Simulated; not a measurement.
Run report: InHSeO, single-point calculation

InHSeO, computed with RKS wB97M-V/def2-TZVPP.

The geometry comes from this level: PBE0-D4/def2-TZVP.

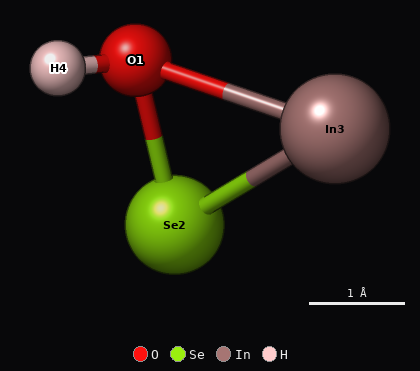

**Figure 1.** The structure as given in the input (ball-and-stick view, seen at a tilt; atoms are numbered from 1 in the order of the input). Sticks mark near contacts. Bond lengths as drawn: H–O 0.96 Å, In–O 2.52 Å, In–Se 2.65 Å and O–Se 1.89 Å.

The input:
```yaml
crystal:
  periodic: [false, false, false]
  atoms:
    - {symbol: O, position_ang: [-0.515608, 0.439708, -0.004592]}
    - {symbol: Se, position_ang: [1.168354, 0.526166, 0.853253]}
    - {symbol: In, position_ang: [0.199397, -1.917726, 0.514544]}
    - {symbol: H, position_ang: [-0.366814, 0.758236, -0.900400]}
basis:
  gaussian: {orbitals: def2-TZVPP}
hamiltonian: {xc: {name: wB97M-V}}
```

Launch command:
```bash
dft run in.yaml --threads 2 --pin off --events-out ev --progress --plain --max-ram 4352MiB
```

Output:
```
Functional definition: wB97M-V
  name "wB97M-V"
  cite "Mardirossian & Head-Gordon, J. Chem. Phys. 144, 214110 (2016) doi:10.1063/1.4952647"
  cite "Becke, J. Chem. Phys. 107, 8554 (1997) doi:10.1063/1.475007"
  cite "Vydrov & Van Voorhis, J. Chem. Phys. 133, 244103 (2010) doi:10.1063/1.3521275"
  # Of w^i u^j: cxij and so on, Table III.
  parameter omega = 0.3/bohr
  parameter cx = 0.15
  parameter cx01 = 1.007
  parameter cx10 = 0.259
  parameter css00 = 0.443
  parameter css04 = -1.437
  parameter css10 = -4.535
  parameter css20 = -3.390
  parameter css43 = 4.278
  parameter cos00 = 1.000
  parameter cos10 = 1.358
  parameter cos20 = 2.924
  parameter cos21 = -8.812
  parameter cos60 = -1.390
  parameter cos61 = 9.142
  parameter b = 6.0
  parameter c = 0.01
  gx(w, u) = 1 - cx + cx01*u + cx10*w
  gss(w, u) = css00 + css04*u^4 + css10*w + css20*w^2 + css43*w^4*u^3
  gos(w, u) = cos00 + cos10*w + (cos20 + cos21*u)*w^2 + (cos60 + cos61*u)*w^6
  exchange = spin_sum(e_x_unif_sr(omega)*gx(b97_w, b97_u_x)) + cx*exact_x_sr(omega) + exact_x_lr(omega)
  correlation = spin_sum(e_c_pw_mod_same_spin*gss(b97_w, b97_u_same))
      + integral(e_c_pw_mod_opposite_spin*gos(b97_w_opposite, b97_u_opposite)) + vv10(b, c)
1029 factors; their error is unknown
194 factors; integrals over basis functions are off by at most 6.1e-5 eV
mean field evaluation 1: about -72579.4320 eV, gradient 4.2e1 eV
mean field evaluation 2: about -72577.1438 eV, gradient 5.8e1 eV
mean field evaluation 4: about -72582.7196 eV, gradient 2.0e0 eV
mean field evaluation 8: about -72582.7352 eV, gradient 8.8e-2 eV
mean field evaluation 16: about -72583.0062 eV, gradient 4.1e-4 eV
mean field -72583.00617775 eV, -2667.3762785037 hartree, gradient 3.5e-5 eV, S^2 0.000000; 0 other end points of the search recorded, 0 dependent functions left out
reference -72583.00622398 eV, -2667.3762802027 hartree; 32, 32 occupied and 111, 111 virtual orbitals, 1029 factors
Total energy: -72583.00622398 eV, -2667.3762802027 hartree
```

Results in brief:

| quantity | value |
| --- | --- |
| outcome | converged |
| total energy | −72583.0062 eV |
| SCF solution under orbital rotations | stable |
| hardware | 2 threads of Arm Neoverse V1, 23 GiB of memory available, shared host |
| wall time | 12 s (CPU time 22 s) |
| peak memory | 0.43 GiB |
